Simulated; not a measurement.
**Single-point calculation of SiC**

The run: single-point calculation of SiC (P2₁, 8 atoms in the cell). Method and program: DFT PBEsol, scalar-relativistic, plane waves, PAW, PAW set soft_1, no spin polarisation.

The structure derives from a Materials Project entry. Figures and captions count atoms from 1; the log counts them from 0 in places.

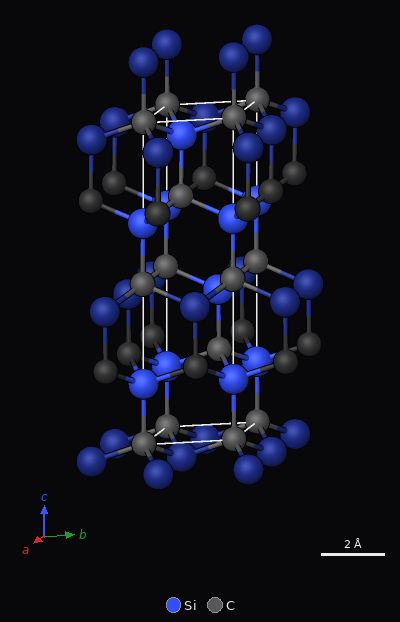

The structure as given in the input (ball-and-stick view of the cell of the calculation, seen slightly off an axis; neighbours outside the cell are drawn fainter). An atom can appear more than once, as a periodic image. Near neighbours in the periodic cell (some may lie outside the picture): Si has 4 C at 1.85 to 1.99 Å; C has 4 Si at 1.85 to 1.99 Å.

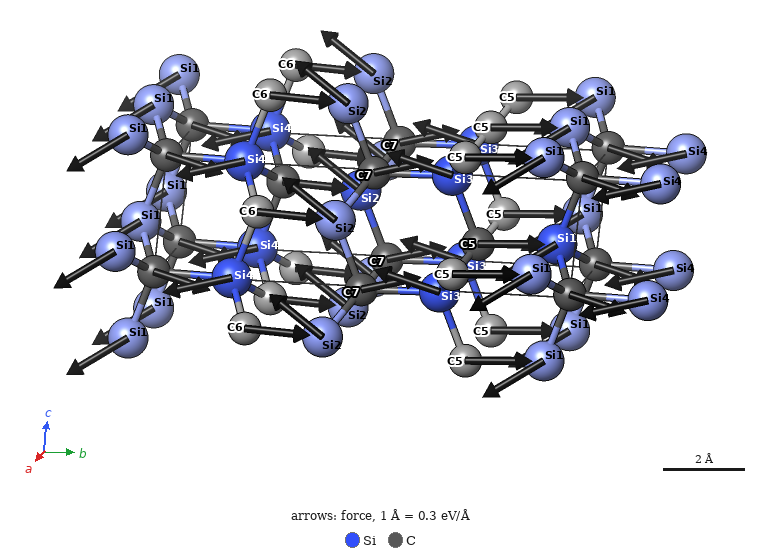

Forces on the atoms as black arrows (ball-and-stick view of the cell of the calculation, set on other vectors, seen slightly off an axis; neighbours outside the cell are drawn fainter; atoms are numbered from 1 in the order of the input). The largest act on Si1, Si2 (0.54 eV/Å); Si3, Si4 (0.53 eV/Å); C5, C6 (0.51 eV/Å); C7, C8 (0.46 eV/Å). The geometry is not a stationary point of this energy.

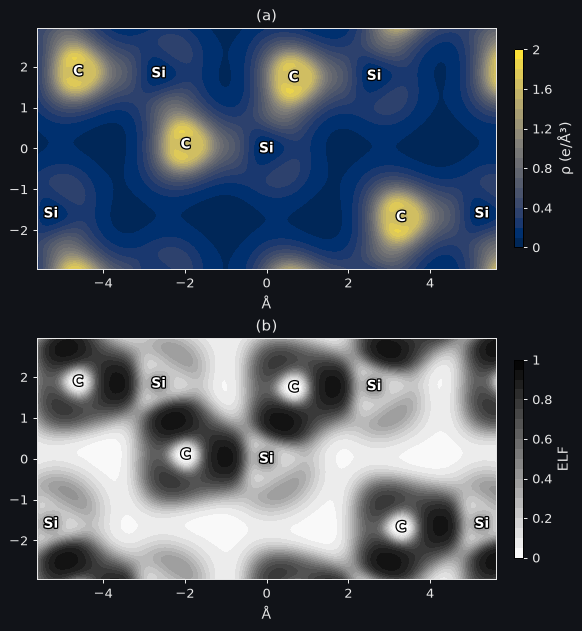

(a) valence electron density; (b) electron localisation function on the (101) plane of the conventional cell. Si–C (1.86 Å): the density is about 0.92 e/Å³ at the midpoint; the ELF peaks at about 0.95 between the atoms, which marks a shared electron pair. Si–C (1.98 Å): ρ is about 0.76 e/Å³ halfway; the ELF peaks at about 0.95 between the atoms, which marks a shared electron pair. Away from the nuclei the density in this plane falls to 0.05 e/Å³ at its lowest. The fields are those of the smooth PAW valence density.

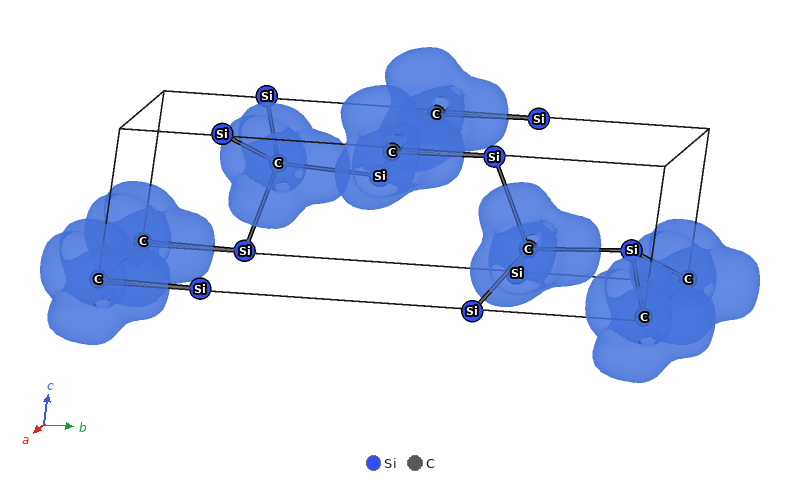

Isosurface of the electron localisation function at 0.7 (blue), seen slightly off an axis. Only the valence region is drawn (cores and ρ < 0.01 e/Å³ removed). Sticks mark near contacts. The outline is the cell set on symmetry axes. Si–C (1.98 Å): the ELF peaks at about 0.95 between the atoms, which marks a shared electron pair.

These pictures come from the run below.

Input:
```yaml
crystal:
  lattice:
    - [3.0061941903, 0.0, 0.0]
    - [-1.5030970951, 2.6034405375, 0.0]
    - [0.0, 0.0, 10.5463493087]
  atoms:
    - { symbol: Si, position: [0.6391818853, 0.3333333333, 0.9378278417] }
    - { symbol: Si, position: [0.3608181147, 0.6666666667, 0.4378278417] }
    - { symbol: Si, position: [0.0120156783, 0.0, 0.6878973493] }
    - { symbol: Si, position: [-0.0120156783, 0.0, 0.1878973493] }
    - { symbol: C, position: [0.6750472883, 0.3333333333, 0.7498191684] }
    - { symbol: C, position: [0.3249527117, 0.6666666667, 0.2498191684] }
    - { symbol: C, position: [0.0272313221, 0.0, 0.5004546406] }
    - { symbol: C, position: [-0.0272313221, 0.0, 0.0004546406] }
basis:
  ecutwfc: 520.0
kpoints:
  mp_grid: { grid: [12, 12, 4] }
hamiltonian:
  xc: pbesol
  pseudopotentials: { kind: paw, paw: { folder: soft_1 } }
scf:
  occupations: { method: gaussian, width: 0.05 }
output:
  forces: true
  stress: true
  eigenvalues: true
  write_density: true
  write_potential: true
  elf: true
  volumetric_format: npy
```

Run as:
```bash
dft run input.yaml --threads 2 --pin off --max-ram 4096MiB --backend cpu --events-out ev --progress --plain --runs-dir out
```

What the program printed:
```
Warning: [file] the record states the generating functional pbe (its physics header spells it `PBE`), which answers neither for hamiltonian.xc's functional nor for the pbesol family's — results may be inconsistent (PPs are generated against a specific XC)
Warning: [file] the record states the generating functional pbe (its physics header spells it `PBE`), which answers neither for hamiltonian.xc's functional nor for the pbesol family's — results may be inconsistent (PPs are generated against a specific XC)
Engine: dft, x86_64-unknown-linux-gnu
Pseudopotentials: kind: paw
Pseudopotential: Si, paw, valence charge 4, recommended cutoff 420 eV (normal), [file]
Pseudopotential: C, paw, valence charge 4, recommended cutoff 420 eV (normal), [file]
Functional definition: PBEsol
  exchange = pbesol_x
  correlation = pbesol_c
Crystal: 8 atoms, lattice volume = 82.540 Å³
Basis set: ecut = 520 eV, 2271 PW (Γ), exchange–correlation on 48×48×160 points (8 copies of the dense FFT grid, shifted against one another)
Bands: 24, of which v1, the nominal top of the filled ones, is band 16 counted from 1 (15 counted from 0)
Symmetry: 2 space group operations
Space group: P21 (ITA 4), of the structure as read, at distance tolerance 4.4e-5 Å
k-points: 222 of 576 (time reversal used)
Non-local potential: Si, projectors of the file, l = 0: 2, l = 1: 2, l = 2: 1
Non-local potential: C, projectors of the file, l = 0: 2, l = 1: 2, l = 2: 1
PAW form: soft (Blöchl's): semilocal exchange-correlation on the pseudo side does not see the compensation charge
PAW frozen core: Si, regenerated for the run's functional, and the local potential with it (the file was generated under x = pbe(κ = 0.804, μ = 0.2195149727645171), c = pbe(β = 0.06672455060314922))
PAW frozen core: C, regenerated for the run's functional, and the local potential with it (the file was generated under x = pbe(κ = 0.804, μ = 0.2195149727645171), c = pbe(β = 0.06672455060314922))
PAW one-centre angular grid: Si, 110 points (default); XC on 64 Gauss nodes
PAW one-centre angular grid: C, 110 points (default); XC on 64 Gauss nodes
Initial density: superposition of atomic densities (chi_scale 0.1, normalization cell, long waves kept (reshape's long-wave potential 0.00 eV rms))
Initial wavefunctions: pseudopotential atomic-orbital guess
Functional: x = pbesol(κ = 0.804, μ = 0.12345679012345678), c = pbesol(β = 0.046)
SCF iter   1: F=—  HF=-3480.254517 eV  |F-HF|=—  |Δ(HF+E_count)|=         —  Δρ=1.35e-1  dr2=1.84e1  ethr=3.10e-3  ⟨swp⟩=6.9  Hψ=31107  notcnv=0  defer=6
preconditioner: auto → none  [insulator: Δε(μ)=3.547 eV  Ē_g=12.672 eV  σ=0.050 eV  W_gap=1.00  n_scr=6 (ndim 8)  ℏωp=23.1 eV  f_vac=0.000  D(μ)=0.00/eV (n_scr^D=0)  ε∞_Penn≈4.3]
SCF iter   2: F=—  HF=-3474.531106 eV  |F-HF|=—  |Δ(HF+E_count)|=    5.72e0  Δρ=3.40e-2  dr2=6.85e-1  ethr=3.10e-3  ⟨swp⟩=4.0  Hψ=14017  notcnv=0  defer=590
SCF iter   3: F=—  HF=-3474.380591 eV  |F-HF|=—  |Δ(HF+E_count)|=   1.51e-1  Δρ=1.15e-2  dr2=5.42e-2  ethr=2.14e-3  ⟨swp⟩=2.9  Hψ=9643  notcnv=0  defer=589
SCF iter   4: F=—  HF=-3474.375635 eV  |F-HF|=—  |Δ(HF+E_count)|=   4.96e-3  Δρ=8.80e-4  dr2=1.86e-3  ethr=1.69e-4  ⟨swp⟩=2.8  Hψ=8186  notcnv=0  defer=589
SCF iter   5: F=—  HF=-3474.375282 eV  |F-HF|=—  |Δ(HF+E_count)|=   3.53e-4  Δρ=3.38e-4  dr2=2.34e-4  ethr=5.82e-6  ⟨swp⟩=2.0  Hψ=7137  notcnv=0  defer=589
SCF iter   6: F=—  HF=-3474.375240 eV  |F-HF|=—  |Δ(HF+E_count)|=   4.22e-5  Δρ=9.93e-5  dr2=5.02e-6  ethr=7.31e-7  ⟨swp⟩=2.1  Hψ=6898  notcnv=0  defer=589
SCF iter   7: F=—  HF=-3474.375228 eV  |F-HF|=—  |Δ(HF+E_count)|=   1.22e-5  Δρ=2.06e-5  dr2=1.88e-7  ethr=1.57e-8  ⟨swp⟩=2.2  Hψ=8161  notcnv=0  defer=589
SCF iter   8: F=-3474.375228 eV  HF=-3474.375228 eV  |F-HF|=1.06e-9  |Δ(HF+E_count)|=   1.17e-7  Δρ=3.28e-6  dr2=4.51e-9  ethr=3.13e-10  ⟨swp⟩=18.1  Hψ=45520  notcnv=0
SCF 1 converged in 8 iterations: F = -3474.375228 eV  dr2 = 4.51e-9
  greatest PAW one-centre occupation: 0.647 electrons in one spin orbital (limit 2), on the C atom at site 5 (counted from 0), in its partial waves of l = 0
SCF converged after 8 iterations
Free energy (F): -3474.375228 eV
Harris-Foulkes:  -3474.375228 eV  (|F-HF|=1.06e-9)
Internal energy: -3474.375228 eV  (E = F + TS)
E sigma→0 (E₀):  -3474.375228 eV
Fermi energy:    10.513931 eV
--- Per-component energies (eV) ---
  E_band       = 113.091864
  E_kinetic    = 532.560542
  E_local      = -382.454887  (includes V_loc(G=0)·N_el)
  E_nonlocal   = 182.119645
  E_hartree    = 126.587467
  E_xc         = -419.461059
  E_vxc        = -434.320735  (∫ρ·V_xc dr)
  E_paw        = -2375.693979  (= ΣΔE_a)
  E_vpaw       = -37.987402  (= ΣTr[D̂ρ^β])
  E_aug_tail   = 0.000046  (compensation charges beyond the density's cutoff)
  E_ewald      = -1138.243648
  E_core_change = 0.210645  (= ΣΔE_core)
  E_smearing   = -0.000000  (= −TS)
  E_closure    = -0.000000  (closes the sum)
  Σ components = -3474.375228   (vs F -3474.375228, Δ=0.00e0)
--- Forces (eV/Å), atoms counted from 1 ---
  atom   1  Si     0.30857161     0.00501702    -0.43901549
  atom   2  Si    -0.30857161    -0.00501702    -0.43901549
  atom   3  Si    -0.14206448    -0.00626590    -0.51525697
  atom   4  Si     0.14206448     0.00626590    -0.51525697
  atom   5  C     -0.02775250     0.01095779     0.50857209
  atom   6  C      0.02775250    -0.01095779     0.50857209
  atom   7  C     -0.12095542     0.00110992     0.44567460
  atom   8  C      0.12095542    -0.00110992     0.44567460
  max |Σ_I F_I| component: 5.15e-5 eV/Å
--- Stress (GPa, compression-positive) ---
       13.844125       0.321609       0.000000
        0.321611      14.047414       0.000000
        0.000000       0.000000     -22.285622
  P = ⅓ Tr σ = 1.8686 GPa (18.686 kbar)
--- Band table (eV; the first three rows and the last of 222) ---
  k-point 0: bands = ["-6.0174", "-4.9582", "-4.9451", "-2.9560", "0.7485", "4.6007", "4.6316", "8.7205", "8.7671", "9.0473", "9.0980", "9.1515", "9.1854", "9.2960", "9.6062", "9.6858", "14.3154", "15.6425", "16.0167", "16.5193", "16.8962", "16.9810", "17.0679", "17.1459"]
  k-point 1: bands = ["-5.9489", "-5.4090", "-4.3920", "-3.2118", "1.1256", "3.2565", "6.0460", "8.6176", "8.7495", "8.7958", "8.9672", "9.0041", "9.3040", "9.3893", "9.5666", "9.6458", "14.7765", "15.6879", "15.9164", "16.5469", "16.9041", "16.9771", "17.0826", "17.1027"]
  k-point 2: bands = ["-5.7446", "-5.7446", "-3.7747", "-3.7747", "2.0491", "2.0491", "7.4476", "7.4476", "8.8340", "8.8340", "8.8785", "8.8785", "9.4574", "9.4574", "9.5367", "9.5367", "15.6610", "15.6610", "15.9169", "15.9169", "16.9150", "16.9150", "17.0591", "17.0591"]
  k-point 221: bands = ["-2.1911", "-2.1911", "-1.2901", "-1.2901", "1.3416", "1.3416", "2.0095", "2.0095", "5.4915", "5.4915", "6.7803", "6.7803", "6.9478", "6.9478", "7.9663", "7.9663", "12.1429", "12.1429", "13.5400", "13.5400", "15.2810", "15.2810", "15.9758", "15.9758"]
```

Results in brief:

| quantity | value |
| --- | --- |
| outcome | converged |
| space group (tolerance 0.01 Å) | P2₁ (4) |
| electrons treated | 32 |
| free energy | −3474.3752 eV |
| Fermi energy | 10.514 eV |
| gap on the k-point mesh | 1.66 eV |
| pressure | 1.87 GPa |
| largest force (length of the vector) | 0.537 eV/Å |
| hardware | 2 threads of Intel Xeon (Sapphire Rapids), 32 GiB of memory available, shared host |
| wall time | 21 s (CPU time 42 s) |
| peak memory | 0.76 GiB |

Notes:

The program warns: the PAW datasets were made with another functional.
